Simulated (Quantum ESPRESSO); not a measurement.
# CrB₂: fixed-moment calculation

CrB₂, hexagonal, space group P6/mmm (No. 191); a = 2.970 Å and c = 3.070 Å. The total spin moment was held at a series of values (the cell holds 3 atoms), calculated in Quantum ESPRESSO with the revPBE functional (a plane-wave cutoff of 544 eV and 10 × 10 × 10 k-points). The second plot shows the slope dE/dM, which is the magnetic field needed to hold each moment. Energies count from the state without a moment.

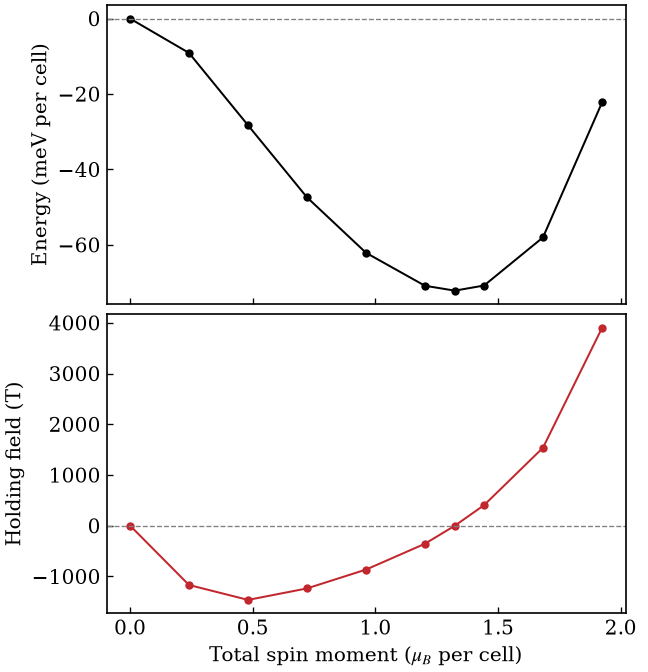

The curve falls from the start: without spin the crystal is unstable towards a moment, as by Stoner's criterion. A run with a free moment settles at 1.32 μB per cell, where the slope vanishes. The lowest point of the curve is 72.2 meV below the state without spin. Holding 1.92 μB would take about 3900 T. Antiferromagnetic orders need runs of their own, so this doesn't tell whether one of them lies lower.

Measured cost of this study's runs, whether or not they are used above (Quantum ESPRESSO's pw.x, SCF, revPBE, spin-polarised, CrB2, 3 atoms, k-mesh 10×10×10, cutoff 544.2 eV): 10 runs, 19 to 23 s each, on 2 MPI ranks of Intel Xeon Platinum 8375C at 2.90GHz (Ice Lake), shared host.

[This study's Quantum ESPRESSO runs used version 7.5.]
